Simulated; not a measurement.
# Run report: Ti16H2N, single-point calculation (part 1 of 2)

System: Ti16H2N (slab, 19 atoms in the cell).
Method: DFT, PBE, dispersion d3bj, plane waves, PAW, no spin polarisation.

The structure derives from an entry of the Crystallography Open Database. Some settings of this run were made unusual or wrong on purpose.

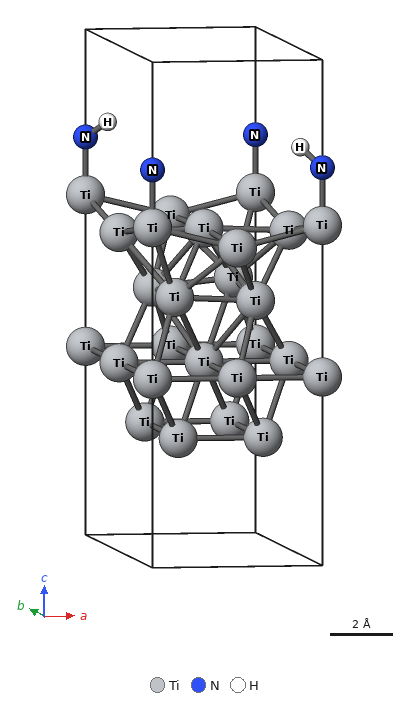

The structure (ball-and-stick view of the cell of the calculation, with the vacuum cut short, seen slightly off an axis). An atom can appear more than once, as a periodic image.

Input:
```yaml
crystal:
  lattice:
    - [5.5335642658, 0.0, 0.0]
    - [-1.8445214219, 5.2170944219, 0.0]
    - [0.0, 0.0, 26.3910557786]
  atoms:
    - { symbol: Ti, position: [0.25, 0.25, 0.3220788161] }
    - { symbol: Ti, position: [0.25, 0.75, 0.3220788161] }
    - { symbol: Ti, position: [0.75, 0.25, 0.3220788161] }
    - { symbol: Ti, position: [0.75, 0.75, 0.3220788161] }
    - { symbol: Ti, position: [0.5, 0.5, 0.4076785802] }
    - { symbol: Ti, position: [0.5, 0.0, 0.4076785802] }
    - { symbol: Ti, position: [0.0, 0.5, 0.4076785802] }
    - { symbol: Ti, position: [0.0, 0.0, 0.4076785802] }
    - { symbol: Ti, position: [0.7852702952, 0.7850562114, 0.5013165312] }
    - { symbol: Ti, position: [0.7175528047, 0.2825765223, 0.4930959814] }
    - { symbol: Ti, position: [0.2824471953, 0.7174234777, 0.4930959814] }
    - { symbol: Ti, position: [0.2147297048, 0.2149437886, 0.5013165312] }
    - { symbol: Ti, position: [0.0, 0.0, 0.5985909083] }
    - { symbol: Ti, position: [0.0, 0.5, 0.5718063556] }
    - { symbol: Ti, position: [0.5, 0.0, 0.571572415] }
    - { symbol: Ti, position: [0.5, 0.5, 0.5758574807] }
    - { symbol: "N", position: [0.0, 0.0, 0.6713549997] }
    - { symbol: H, position: [-0.0949165332, 0.0891793758, 0.6937371613] }
    - { symbol: H, position: [0.0949165332, -0.0891793758, 0.6937371613] }
basis:
  ecutwfc: "50 eV"
kpoints:
  mp_grid: { grid: [6, 6, 1] }
hamiltonian:
  xc: pbe
  dispersion: d3bj
scf:
  occupations: { method: gaussian, width: 0.1 }
  max_iter: 60
output:
  forces: true
  eigenvalues: true
efield:
  axis: 3
  dipole_correction: true
  ramp_width: 0.04
```

Machine: 4 threads of AMD EPYC (Zen 5), 32 GiB of memory available, shared host.

Launch command:
```bash
dft run input.yaml --threads 4 --pin off --max-ram 10240MiB --backend cpu --events-out ev --progress --plain --runs-dir out
```

Output:
```
Warning: basis.ecutwfc = 50 eV is below the records' recommended 420 eV, and the density's cutoff is lower with it unless basis.ecutrho_ratio is high enough to keep the records' density cutoff: compare with a run at a higher cutoff
Engine: dft, x86_64-unknown-linux-gnu
Pseudopotentials: kind: paw
Pseudopotential: Ti, paw, valence charge 12, recommended cutoff 420 eV (normal), Ti.paw
Pseudopotential: N, paw, valence charge 5, recommended cutoff 420 eV (normal), N.paw
Pseudopotential: H, paw, valence charge 1, recommended cutoff 420 eV (normal), H.paw
Functional definition: PBE
  parameter kappa = 0.804
  parameter beta = 0.06672455060314922
  exchange = pbe_x(kappa = kappa, mu = beta*pi^2/3)
  correlation = pbe_c(beta = beta)
Crystal: 19 atoms, lattice volume = 761.887 Å³
Basis set: ecut = 50 eV, 613 PW (Γ), exchange–correlation on 30×30×128 points (8 copies of the dense FFT grid, shifted against one another)
Bands: 120, of which v1, the nominal top of the filled ones, is band 100 counted from 1 (99 counted from 0)
Symmetry: 2 space group operations
Space group: P2 (ITA 3), of the structure as read, at distance tolerance 9.1e-5 Å
k-points: 20 of 36
Non-local potential: Ti, projectors of the file, l = 0: 3, l = 1: 2, l = 2: 3, l = 3: 1
Non-local potential: N, projectors of the file, l = 0: 2, l = 1: 2, l = 2: 1
Non-local potential: H, projectors of the file, l = 0: 2, l = 1: 1
PAW form: soft (Blöchl's): semilocal exchange-correlation on the pseudo side does not see the compensation charge
PAW one-centre angular grid: Ti, 590 points (default); XC on 64 Gauss nodes
PAW one-centre angular grid: N, 110 points (default); XC on 64 Gauss nodes
PAW one-centre angular grid: H, 110 points (default); XC on 64 Gauss nodes
Initial density: superposition of atomic densities (neutral atoms: chi_scale 0, normalization atom), corrected by the library's trained network
Initial wavefunctions: pseudopotential atomic-orbital guess
Functional: x = pbe(κ = 0.804, μ = 0.2195149727645171), c = pbe(β = 0.06672455060314922)
SCF iter   1: F=—  HF=-37818.669262 eV  |F-HF|=—  |Δ(HF+E_count)|=         —  Δρ=6.14e-1  dr2=7.35e3  ethr=1.77e-3  p=0.084 e·Å  D=2.00e-2 V/Å  ΔV_dip=-0.53 eV  dr2_dipole=4.17e2  V_vac-E_F(+/−)=-3.14/-2.61 eV  ⟨swp⟩=19.3  Hψ=20260  notcnv=0
efield: sawtooth ramp at fractional position 0.9879 (placed from the atoms, in the widest stretch of the axis that holds none; the zero of the levels goes with the place), width 0.0400; the density the first Hamiltonian is built on has a dipole p = 0.084 e·Å; the dipole correction subtracts the counter field D = 2.00e-2 V/Å, which shifts the + side's vacuum level by -0.53 eV against the − side's; the planar-averaged density in the ramp window peaks in size at 7.6e-4 e/Å³
preconditioner: auto → LDOS  [metal: Δε(μ)=0.001 eV  Ē_g=12.995 eV  σ=0.100 eV  W_gap=0.00  n_scr=122 (ndim 8)  ℏωp=17.4 eV  f_vac=0.486  D(μ)=17.24/eV (n_scr^D=100)  β→1.0]
SCF iter   2: F=—  HF=-35601.248945 eV  |F-HF|=—  |Δ(HF+E_count)|=    2.22e3  Δρ=5.08e-2  dr2=1.54e2  ethr=1.77e-3  p=0.695 e·Å  D=1.65e-1 V/Å  ΔV_dip=-4.36 eV  dr2_dipole=2.55e1  V_vac-E_F(+/−)=2.81/7.45 eV  ⟨swp⟩=21.8  Hψ=19931  notcnv=0  defer=216
SCF iter   3: F=—  HF=-35588.147186 eV  |F-HF|=—  |Δ(HF+E_count)|=    1.31e1  Δρ=2.53e-2  dr2=6.60e1  ethr=1.77e-3  p=-0.546 e·Å  D=-1.30e-1 V/Å  ΔV_dip=3.42 eV  dr2_dipole=2.91e1  V_vac-E_F(+/−)=15.61/12.27 eV  ⟨swp⟩=12.2  Hψ=9088  notcnv=0  defer=232
SCF iter   4: F=—  HF=-35585.322310 eV  |F-HF|=—  |Δ(HF+E_count)|=    2.82e0  Δρ=1.09e-2  dr2=6.50e0  ethr=1.77e-3  p=-0.475 e·Å  D=-1.13e-1 V/Å  ΔV_dip=2.98 eV  dr2_dipole=1.20e0  V_vac-E_F(+/−)=16.33/13.50 eV  ⟨swp⟩=9.6  Hψ=7869  notcnv=0  defer=218
SCF iter   5: F=—  HF=-35584.761208 eV  |F-HF|=—  |Δ(HF+E_count)|=   5.61e-1  Δρ=3.91e-3  dr2=1.95e0  ethr=1.77e-3  p=-0.356 e·Å  D=-8.46e-2 V/Å  ΔV_dip=2.23 eV  dr2_dipole=8.97e-1  V_vac-E_F(+/−)=15.29/13.20 eV  ⟨swp⟩=5.7  Hψ=4523  notcnv=0  defer=205
SCF iter   6: F=—  HF=-35584.719070 eV  |F-HF|=—  |Δ(HF+E_count)|=   4.21e-2  Δρ=1.82e-3  dr2=8.44e-1  ethr=9.80e-4  p=-0.340 e·Å  D=-8.07e-2 V/Å  ΔV_dip=2.13 eV  dr2_dipole=4.17e-1  V_vac-E_F(+/−)=14.89/12.89 eV  ⟨swp⟩=3.3  Hψ=3548  notcnv=0  defer=198
SCF iter   7: F=—  HF=-35584.700743 eV  |F-HF|=—  |Δ(HF+E_count)|=   1.83e-2  Δρ=8.80e-4  dr2=5.94e-2  ethr=4.24e-4  p=-0.348 e·Å  D=-8.25e-2 V/Å  ΔV_dip=2.18 eV  dr2_dipole=2.82e-2  V_vac-E_F(+/−)=14.78/12.73 eV  ⟨swp⟩=2.8  Hψ=2680  notcnv=0  defer=196
SCF iter   8: F=—  HF=-35584.694645 eV  |F-HF|=—  |Δ(HF+E_count)|=   6.10e-3  Δρ=1.83e-4  dr2=8.40e-4  ethr=2.98e-5  p=-0.356 e·Å  D=-8.45e-2 V/Å  ΔV_dip=2.23 eV  dr2_dipole=8.35e-5  V_vac-E_F(+/−)=14.76/12.65 eV  ⟨swp⟩=3.6  Hψ=3683  notcnv=0  defer=193
SCF iter   9: F=—  HF=-35584.694854 eV  |F-HF|=—  |Δ(HF+E_count)|=   2.09e-4  Δρ=5.81e-5  dr2=1.04e-4  ethr=4.22e-7  p=-0.358 e·Å  D=-8.50e-2 V/Å  ΔV_dip=2.24 eV  dr2_dipole=2.75e-8  V_vac-E_F(+/−)=14.73/12.61 eV  ⟨swp⟩=5.1  Hψ=5224  notcnv=0  defer=193
SCF iter  10: F=—  HF=-35584.694833 eV  |F-HF|=—  |Δ(HF+E_count)|=   2.15e-5  Δρ=2.02e-5  dr2=2.13e-5  ethr=5.21e-8  p=-0.358 e·Å  D=-8.50e-2 V/Å  ΔV_dip=2.24 eV  dr2_dipole=7.19e-6  V_vac-E_F(+/−)=14.72/12.60 eV  ⟨swp⟩=3.2  Hψ=3835  notcnv=0  defer=193
SCF iter  11: F=—  HF=-35584.690577 eV  |F-HF|=—  |Δ(HF+E_count)|=   4.26e-3  Δρ=6.23e-5  dr2=4.53e-5  ethr=1.07e-8  p=-0.358 e·Å  D=-8.51e-2 V/Å  ΔV_dip=2.25 eV  dr2_dipole=6.80e-8  V_vac-E_F(+/−)=14.72/12.60 eV  ⟨swp⟩=5.9  Hψ=7114  notcnv=0  defer=193
SCF iter  12: F=—  HF=-35584.690570 eV  |F-HF|=—  |Δ(HF+E_count)|=   7.16e-6  Δρ=3.81e-5  dr2=1.59e-5  ethr=1.07e-8  p=-0.358 e·Å  D=-8.51e-2 V/Å  ΔV_dip=2.25 eV  dr2_dipole=1.87e-7  V_vac-E_F(+/−)=14.72/12.60 eV  ⟨swp⟩=2.0  Hψ=2724  notcnv=0  defer=193
SCF iter  13: F=—  HF=-35584.690567 eV  |F-HF|=—  |Δ(HF+E_count)|=   3.39e-6  Δρ=1.05e-5  dr2=1.03e-5  ethr=8.00e-9  p=-0.359 e·Å  D=-8.52e-2 V/Å  ΔV_dip=2.25 eV  dr2_dipole=4.64e-6  V_vac-E_F(+/−)=14.72/12.60 eV  ⟨swp⟩=3.0  Hψ=3573  notcnv=0  defer=193
SCF iter  14: F=—  HF=-35584.690566 eV  |F-HF|=—  |Δ(HF+E_count)|=   2.80e-7  Δρ=2.11e-6  dr2=6.51e-7  ethr=5.20e-9  p=-0.359 e·Å  D=-8.52e-2 V/Å  ΔV_dip=2.25 eV  dr2_dipole=2.81e-7  V_vac-E_F(+/−)=14.72/12.60 eV  ⟨swp⟩=2.0  Hψ=2520  notcnv=0  defer=193
SCF iter  15: F=-35584.690566 eV  HF=-35584.690566 eV  |F-HF|=1.07e-7  |Δ(HF+E_count)|=   1.86e-8  Δρ=7.75e-7  dr2=7.13e-8  ethr=5.03e-11  p=-0.358 e·Å  D=-8.51e-2 V/Å  ΔV_dip=2.25 eV  dr2_dipole=3.87e-8  V_vac-E_F(+/−)=14.72/12.60 eV  ⟨swp⟩=25.6  Hψ=19442  notcnv=0
WARN: efield: at this solve's end the planar-averaged density reaches 1.75e-3 e/Å³ inside the ramp window [0.9500, 0.0658] (bound 1e-5 e/Å³); the window's nearer edge stands 6.76 Å from this solve's nearest atom along the axis. Its work functions, free energy, forces, stress, dipole, levels and responses can be off, and this figure does not tell by how much. The cell may have no vacuum along `efield.axis`. A short vacuum, a low `basis.ecutwfc` or `basis.ecutrho_ratio` and negative occupations (`scf.occupations.method`) can put density there. See the manual's quickstart, § The vacuum guard
SCF 1 converged in 15 iterations: F = -35584.690566 eV  dr2 = 7.13e-8
  greatest PAW one-centre occupation: 0.967 electrons in one spin orbital (limit 2), on the Ti atom at site 12 (counted from 0), in its partial waves of l = 0
```

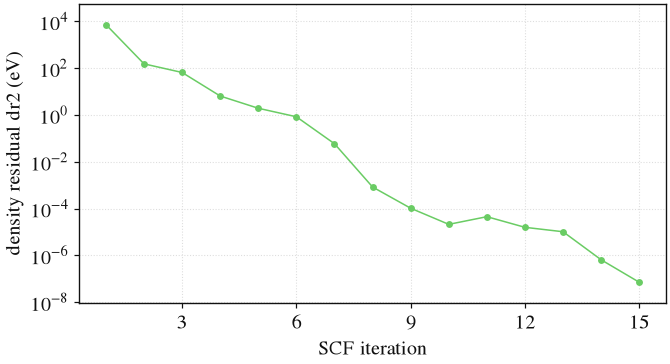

Convergence of the self-consistent field: density residual dr2 against the SCF iteration. The residual comes down, with one marked jump up, by a factor of about 2, at step 11.

```
SCF converged after 15 iterations
Free energy (F): -35584.690566 eV
Harris-Foulkes:  -35584.690566 eV  (|F-HF|=1.07e-7)
Internal energy: -35584.596321 eV  (E = F + TS)
E sigma→0 (E₀):  -35584.643444 eV
Entropy (-TS):   -0.094245 eV (-4.960 meV/atom)
Fermi energy:    2.223637 eV
Dipole field:    D = -0.085270 V/Å  (p = -0.359026 e·Å, saw-weighted, corrected)
Work function:   Φ+ = 14.7234 eV (in doubt: plateau slope 4.6e-1 eV/Å)   Φ− = 12.5961 eV (in doubt: plateau slope 3.9e-1 eV/Å)
Levels:          The Fermi level and band energies are counted from a zero that moves with the ramp; work functions are not
Vacuum region:   at the solve's end the planar-averaged density reaches 1.75e-3 e/Å³ inside the ramp window [0.9500, 0.0658] (bound 1e-5 e/Å³)
--- Per-component energies (eV) ---
  E_band       = -6484.427125
  E_kinetic    = 3893.242026
  E_local      = -225657.743455  (includes V_loc(G=0)·N_el)
  E_nonlocal   = -209.277846
  E_hartree    = 109464.436190
  E_xc         = -1895.710548
  E_vxc        = -2409.732649  (∫ρ·V_xc dr)
  E_paw        = -15350.945406  (= ΣΔE_a)
  E_vpaw       = -1015.956322  (= ΣTr[D̂ρ^β])
  E_aug_tail   = 7.767442  (compensation charges beyond the density's cutoff)
  E_efield     = 0.015307  (sawtooth field / dipole correction)
  E_vefield    = -21.620770  (∫n·V_field dr)
  E_ewald      = 94171.335184
  E_disp       = -7.715214  (pairwise vdW)
  E_smearing   = -0.094245  (= −TS)
  E_closure    = 0.000000  (closes the sum)
  Σ components = -35584.690566   (vs F -35584.690566, Δ=0.00e0)
```
